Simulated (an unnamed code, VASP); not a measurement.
# CdTe in two plane-wave programs, part 2 of 2

One calculation is typed for both programs; each brings its own data sets and cutoff. How far apart do they land?

VASP 6.6.1 and the unnamed code.

So far: Starting point; VASP: single point, PBE.

The database entry behind the starting cell differs from later determinations by our own check (an axis about 1.1 % short against later determinations), so it need not match the best structure at ambient conditions.

## 3. The unnamed code: single point, PBE

Level of this step: the unnamed code beside VASP: Kohn-Sham DFT, plane waves, PBE (unnamed code).

The unnamed code runs on its default PAW (the set named soft_2) files.

The same cell, functional, mesh and smearing now go to the unnamed code, which takes its cutoff from its data sets.

File input.yaml:

```yaml
crystal:
  lattice:
    - [9.0651089348, 0.0, 0.0]
    - [0.0, 6.41, 0.0]
    - [0.0, 0.0, 23.9598544674]
  atoms:
    - { symbol: Cd, position: [0.25, 0.5, 0.36561157] }
    - { symbol: Cd, position: [0.75, 0.5, 0.36561157] }
    - { symbol: Cd, position: [0.5, 0.0642294201, 0.4739756113] }
    - { symbol: Cd, position: [0.0, 0.0642294201, 0.4739756113] }
    - { symbol: Cd, position: [0.75, 0.4808420897, 0.5369413255] }
    - { symbol: Cd, position: [0.25, 0.4808420897, 0.5369413255] }
    - { symbol: Te, position: [0.5, 0.25, 0.36561157] }
    - { symbol: Te, position: [0.0, 0.25, 0.36561157] }
    - { symbol: Te, position: [0.75, 0.7966235603, 0.4560023789] }
    - { symbol: Te, position: [0.25, 0.7966235603, 0.4560023789] }
    - { symbol: Te, position: [0.0, 0.2744782853, 0.577112413] }
    - { symbol: Te, position: [0.5, 0.2744782853, 0.577112413] }
hamiltonian:
  xc: pbe
  pseudopotentials: { kind: paw }
kpoints:
  mp_grid: { grid: [2, 3, 1] }
scf:
  occupations: { method: gaussian, width: 0.05 }
  n_extra_bands: 7
efield:
  axis: 3
  dipole_correction: true
  ramp_width: 0.04
output:
  forces: true
  eigenvalues: true
```

The run is started by

```
$ dft run input.yaml --threads 4 --pin off --max-ram 9216MiB --backend cpu --events-out ev --progress --plain --runs-dir out
```

Numbers of over 12 decimals in the logs are rounded to 6 here.

The program printed:

```text
scf.n_extra_bands = 7 over 108 filled bands (N_el = 216.0): the run solves 115 bands
Engine: dft, aarch64-unknown-linux-gnu
Pseudopotentials: kind: paw
Pseudopotential: Cd, paw, valence charge 20, recommended cutoff 420 eV (normal), Cd.paw
Pseudopotential: Te, paw, valence charge 16, recommended cutoff 420 eV (normal), Te.paw
Functional definition: PBE
  parameter kappa = 0.804
  parameter beta = 0.066725
  exchange = pbe_x(kappa = kappa, mu = beta*pi^2/3)
  correlation = pbe_c(beta = beta)
Crystal: 12 atoms, lattice volume = 1392.244 Å³
Basis set: ecut = 420 eV, 27311 PW (Γ), exchange–correlation on 128×90×324 points (8 copies of the dense FFT grid, shifted against one another)
Bands: 115, of which v1, the nominal top of the filled ones, is band 108 counted from 1 (107 counted from 0)
Symmetry: 4 space group operations
Space group: Pm (ITA 6), of the structure as read, at distance tolerance 1.1e-4 Å
k-points: 4 of 6 (time reversal used)
Non-local potential: Cd, projectors of the file, l = 0: 3, l = 1: 2, l = 2: 2, l = 3: 1
Non-local potential: Te, projectors of the file, l = 0: 2, l = 1: 2, l = 2: 2, l = 3: 2
PAW form: soft (Blöchl's): semilocal exchange-correlation on the pseudo side does not see the compensation charge
PAW one-centre angular grid: Cd, 590 points (default); XC on 64 Gauss nodes
PAW one-centre angular grid: Te, 590 points (default); XC on 64 Gauss nodes
Initial density: superposition of atomic densities (neutral atoms: chi_scale 0, normalization atom), corrected by the library's trained network
Initial wavefunctions: pseudopotential atomic-orbital guess
Functional: x = pbe(κ = 0.804, μ = 0.219515), c = pbe(β = 0.066725)
SCF iter   1: F=—  HF=-91409.800093 eV  |F-HF|=—  |Δ(HF+E_count)|=         —  Δρ=7.65e-4  dr2=4.01e-2  ethr=1.77e-3  p=-0.145 e·Å  D=-1.88e-2 V/Å  ΔV_dip=0.45 eV  dr2_dipole=3.64e-3  V_vac-E_F(+/−)=4.57/4.12 eV  ⟨swp⟩=9.0  Hψ=2152  notcnv=0
efield: sawtooth ramp at fractional position 0.9514 (placed from the atoms, in the widest stretch of the axis that holds none; the zero of the levels goes with the place), width 0.0400; the density the first Hamiltonian is built on has a dipole p = -0.145 e·Å; the dipole correction subtracts the counter field D = -1.88e-2 V/Å, which shifts the + side's vacuum level by +0.45 eV against the − side's; the planar-averaged density in the ramp window peaks in size at 1.0e-6 e/Å³
preconditioner: auto → Resta (q_TF=auto, 2.000 Å⁻¹)  ε∞=2.4  [insulator: Δε(μ)=1.098 eV  Ē_g=8.781 eV  σ=0.050 eV  W_gap=1.00  n_scr=186 (ndim 8)  ℏωp=10.3 eV  f_vac=0.682  D(μ)=0.00/eV (n_scr^D=0)  ε∞_Penn≈2.4  vacuum switching on, ρ_ref=5.6e-3 e/Å³]
SCF iter   2: F=—  HF=-91409.797764 eV  |F-HF|=—  |Δ(HF+E_count)|=   2.33e-3  Δρ=3.75e-4  dr2=7.66e-3  ethr=1.86e-5  p=-0.097 e·Å  D=-1.26e-2 V/Å  ΔV_dip=0.30 eV  dr2_dipole=1.81e-3  V_vac-E_F(+/−)=4.52/4.22 eV  ⟨swp⟩=2.8  Hψ=735  notcnv=0  defer=9
SCF iter   3: F=—  HF=-91409.797631 eV  |F-HF|=—  |Δ(HF+E_count)|=   1.33e-4  Δρ=2.22e-4  dr2=1.94e-3  ethr=3.55e-6  p=-0.130 e·Å  D=-1.69e-2 V/Å  ΔV_dip=0.40 eV  dr2_dipole=2.59e-4  V_vac-E_F(+/−)=4.57/4.17 eV  ⟨swp⟩=2.0  Hψ=522  notcnv=0  defer=9
SCF iter   4: F=—  HF=-91409.798105 eV  |F-HF|=—  |Δ(HF+E_count)|=   4.75e-4  Δρ=1.13e-4  dr2=6.69e-4  ethr=8.97e-7  p=-0.122 e·Å  D=-1.58e-2 V/Å  ΔV_dip=0.38 eV  dr2_dipole=8.76e-6  V_vac-E_F(+/−)=4.55/4.17 eV  ⟨swp⟩=2.0  Hψ=658  notcnv=0  defer=9
SCF iter   5: F=—  HF=-91409.798239 eV  |F-HF|=—  |Δ(HF+E_count)|=   1.34e-4  Δρ=4.29e-5  dr2=5.62e-5  ethr=3.10e-7  p=-0.125 e·Å  D=-1.62e-2 V/Å  ΔV_dip=0.39 eV  dr2_dipole=4.79e-8  V_vac-E_F(+/−)=4.56/4.17 eV  ⟨swp⟩=2.0  Hψ=522  notcnv=0  defer=9
SCF iter   6: F=—  HF=-91409.798594 eV  |F-HF|=—  |Δ(HF+E_count)|=   3.54e-4  Δρ=1.33e-5  dr2=3.78e-6  ethr=2.60e-8  p=-0.125 e·Å  D=-1.63e-2 V/Å  ΔV_dip=0.39 eV  dr2_dipole=5.18e-11  V_vac-E_F(+/−)=4.56/4.17 eV  ⟨swp⟩=2.0  Hψ=672  notcnv=0  defer=10
SCF iter   7: F=—  HF=-91409.798599 eV  |F-HF|=—  |Δ(HF+E_count)|=   4.92e-6  Δρ=4.42e-6  dr2=3.69e-7  ethr=1.75e-9  p=-0.125 e·Å  D=-1.63e-2 V/Å  ΔV_dip=0.39 eV  dr2_dipole=4.38e-11  V_vac-E_F(+/−)=4.56/4.17 eV  ⟨swp⟩=2.0  Hψ=722  notcnv=0  defer=10
SCF iter   8: F=-91409.798599 eV  HF=-91409.798599 eV  |F-HF|=3.70e-8  |Δ(HF+E_count)|=   6.40e-7  Δρ=1.56e-6  dr2=4.41e-8  ethr=4.63e-11  p=-0.125 e·Å  D=-1.63e-2 V/Å  ΔV_dip=0.39 eV  dr2_dipole=4.28e-11  V_vac-E_F(+/−)=4.56/4.17 eV  ⟨swp⟩=12.8  Hψ=1999  notcnv=0
SCF 1 converged in 8 iterations: F = -91409.798599 eV  dr2 = 4.41e-8
  greatest PAW one-centre occupation: 1.000 electrons in one spin orbital (limit 2), on the Cd atom at site 5 (counted from 0), in its partial waves of l = 0
SCF converged after 8 iterations
Free energy (F): -91409.798599 eV
Harris-Foulkes:  -91409.798599 eV  (|F-HF|=3.70e-8)
Internal energy: -91409.798599 eV  (E = F + TS)
E sigma→0 (E₀):  -91409.798599 eV
Fermi energy:    -0.720343 eV
Dipole field:    D = -0.016264 V/Å  (p = -0.125135 e·Å, saw-weighted, corrected)
Work function:   Φ+ = 4.5559 eV   Φ− = 4.1662 eV
Levels:          The Fermi level and band energies are counted from a zero that moves with the ramp; work functions are not
--- Per-component energies (eV) ---
  E_band       = -6612.643591
  E_kinetic    = 4107.492356
  E_local      = -185454.130332  (includes V_loc(G=0)·N_el)
  E_nonlocal   = -1661.686415
  E_hartree    = 91934.032818
  E_xc         = -1801.487430
  E_vxc        = -1947.819044  (∫ρ·V_xc dr)
  E_paw        = -52475.054483  (= ΣΔE_a)
  E_vpaw       = -5523.809513  (= ΣTr[D̂ρ^β])
  E_aug_tail   = -0.001026  (compensation charges beyond the density's cutoff)
  E_efield     = 0.001018  (sawtooth field / dipole correction)
  E_vefield    = -0.774915  (∫n·V_field dr)
  E_ewald      = 53941.034895
  E_smearing   = -0.000000  (= −TS)
  E_closure    = -0.000000  (closes the sum)
  Σ components = -91409.798599   (vs F -91409.798599, Δ=0.00e0)
--- Forces (eV/Å), atoms counted from 1 ---
  atom   1  Cd     0.00000000    -0.15814754     0.57081871
  atom   2  Cd     0.00000000    -0.15814754     0.57081871
  atom   3  Cd     0.00000000    -0.00928276     0.03262282
  atom   4  Cd     0.00000000    -0.00928276     0.03262282
  atom   5  Cd     0.00000000     0.01586794     0.01455759
  atom   6  Cd     0.00000000     0.01586794     0.01455759
  atom   7  Te    -0.00000000     0.13258647    -0.58364648
  atom   8  Te    -0.00000000     0.13258647    -0.58364648
  atom   9  Te     0.00000000    -0.00072150     0.00948670
  atom  10  Te     0.00000000    -0.00072150     0.00948670
  atom  11  Te    -0.00000000     0.01970020    -0.04383724
  atom  12  Te    -0.00000000     0.01970020    -0.04383724
  max |Σ_I F_I| component: 5.63e-6 eV/Å
--- Band table (eV) ---
  k-point 0: bands = [... 104 lower, -1.9775, -1.9698, -1.8757, -1.2855, -0.1552, 0.4459, 0.9931, 1.0973, ... 3 higher]
  k-point 1: bands = [... 104 lower, -1.9615, -1.8747, -1.8556, -1.6680, 0.2044, 0.3894, 0.9594, 1.2026, ... 3 higher]
  k-point 2: bands = [... 104 lower, -2.0938, -2.0938, -1.9691, -1.9691, 0.5098, 0.5098, 1.3215, 1.3215, ... 3 higher]
  k-point 3: bands = [... 104 lower, -2.0808, -2.0808, -1.9214, -1.9214, 0.5637, 0.5637, 1.4604, 1.4604, ... 3 higher]
```

Wall time 25 s (4 threads of Arm Neoverse V2, shared host); peak memory 2.7 GiB; 77 s of CPU time.

The column dr2 measures how far the density is from self-consistency, as an energy; F and HF (Harris–Foulkes) agree once it is small.

## 4. Comparison

Known differences besides the PAW data sets themselves: the data sets hold 216 valence electrons in the unnamed code (default PAW (the set named soft_2) files) and 108 in VASP; the cutoff is 420 eV in the unnamed code and 400 eV in VASP (PREC = Normal, projectors in real space); VASP leaves aspherical gradient terms in its spheres out (LASPH is not set), the unnamed code keeps them. Total energies have different zeros and are not compared.

The two programs side by side:

```csv
quantity,unnamed code,VASP,difference
gap on the k mesh (eV),1.130,1.119,+0.011
```

Forces on 10 of the 12 atoms, picked by the larger force of the two programs (eV/Å; atoms numbered as in POSCAR):

```
atom       unnamed x, y, z          VASP x, y, z
 Cd1  0.000, -0.158, 0.571  0.000, -0.145, 0.542
 Cd2  0.000, -0.158, 0.571  0.000, -0.145, 0.542
 Cd3  0.000, -0.009, 0.033   0.000, 0.004, 0.023
 Cd4  0.000, -0.009, 0.033   0.000, 0.004, 0.023
 Cd5   0.000, 0.016, 0.015   0.000, 0.019, 0.009
 Cd6   0.000, 0.016, 0.015   0.000, 0.019, 0.009
 Te7  0.000, 0.133, -0.584  0.000, 0.119, -0.586
 Te8  0.000, 0.133, -0.584  0.000, 0.119, -0.586
Te11  0.000, 0.020, -0.044  0.000, -0.002, 0.007
Te12  0.000, 0.020, -0.044  0.000, -0.002, 0.007
```

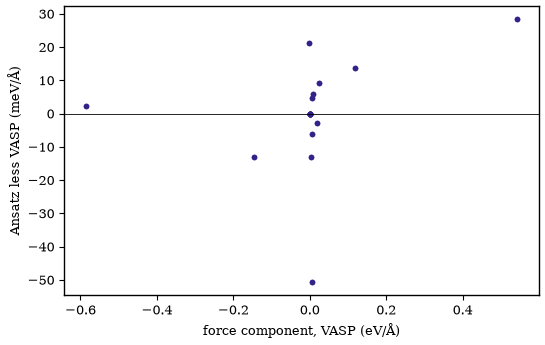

Difference of the force components against their size.

The forces differ by 16 meV/Å r.m.s., which is 8.2 % of the r.m.s. force of 0.19 eV/Å (both taken over all components).

## 5. Further runs

The difference is large enough to ask for its cause, so further runs change the set-up of one program at a time, as the table lists.

| run | r.m.s. force difference (meV/Å) |
| --- | --- |
| as above | 16 |
| unnamed code's larger PAW set (cutoff 620 eV) | 15 |

The further unnamed-code run took 56 s on 4 threads of Arm Neoverse V2, shared host.

## 6. Outcome

* r.m.s. force difference (single point, PBE): 16 meV/Å

**Reading.** The r.m.s. force difference is 16 meV/Å (single point, PBE), beyond the 12 meV/Å picked in this series as the mark of a large difference. For single point, PBE: no further run halves the r.m.s. force difference; only the unnamed code's side was varied. 1 further run on this material is not shown. Differences of this kind measure data sets and numerical settings, not the functional's error against experiment.

[Lines on the potential files, build, host, timing and source positions are cut from VASP's logs without a mark.]

[Logs are printed without paths, hosts, clocks, repeated set-up lines and the standing remarks that a program may print on its own settings, such as how far it seeks lower states.]

[Hosts, paths, dates, database ids (printed as entryN), source tags and the programs' standing remarks are cut or masked in the printed files.]
